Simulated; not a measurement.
# Charge states of V_Be(1) in Be₃N₂

A Be vacancy (V_Be(1)) in Be₃N₂ (P6₃/mmc), in a supercell of 120 atoms, by r²SCAN, at geometries from PBEsol. The number in brackets tells inequivalent sites apart, in the order of the run's input. Zero on the horizontal axis is the valence edge.

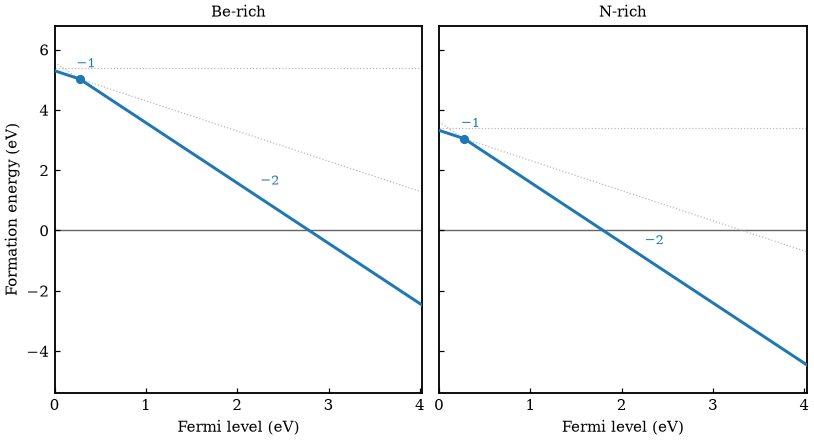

From the valence edge to the conduction edge the lowest charge state goes −1 → −2. The transition level is ε(−1/−2) = 0.27 eV above the valence edge. ε(0/−1) lies less than 0.2 eV outside the gap, too little to rule it out inside. Going from Be-rich to N-rich conditions lowers all formation energies by 1.98 eV and leaves the transition levels where they are. Dotted lines continue the other charge states. Under Be-rich and N-rich conditions the energy falls below zero for some positions of the Fermi level, where the crystal would take up the defect by itself. Compounds other than the host aren't considered in these limits. Charge states from +1 to −2 were run. In charge state +1 carriers would sit in a band of the host, so it is left out. The corrections for finite cell size reach 0.72 eV. The gap is 4.03 eV in r²SCAN, as a rule still less than the measured one. The host's structure is taken as given; whether Be₃N₂ has it at room conditions isn't tested.

Values given without a source come from calculations.

Wall times in the study that this comes from, which may hold more runs than are used here, all on 4 threads of Arm Neoverse V1, shared host:

| run | level | formula | atoms | charge | k-mesh | cutoff | runs | wall time |
| --- | --- | --- | --- | --- | --- | --- | --- | --- |
| SCF | r2SCAN | Be71N48 | 119 | -2 | 1×1×1 | 500 eV | 1 | 36 s |
| SCF | r2SCAN, spin-polarised | Be71N48 | 119 | -1 | 1×1×1 | 500 eV | 1 | 1.8 min |
| SCF | r2SCAN | Be71N48 | 119 | 0 | 1×1×1 | 500 eV | 1 | 35 s |
| SCF | r2SCAN, spin-polarised | Be71N48 | 119 | 0 | 1×1×1 | 500 eV | 1 | 1.9 min |
| SCF | r2SCAN, spin-polarised | Be71N48 | 119 | +1 | 1×1×1 | 500 eV | 2 | 1.8 to 2.1 min each |
| SCF | r2SCAN | Be3N2 | 30 | 0 | 2×2×1 | 500 eV | 1 | 3.5 s |
| SCF and bands | r2SCAN | Be3N2 | 10 | 0 | 11×11×3 | 500 eV | 1 | 5.4 s |
| place-levels (post-processing) | r2SCAN | Be71N48 | 119 | 0 | – | – | 1 | 0.55 s |

Each time is that of one step. Some steps read the files of earlier runs, which need not all be listed here.
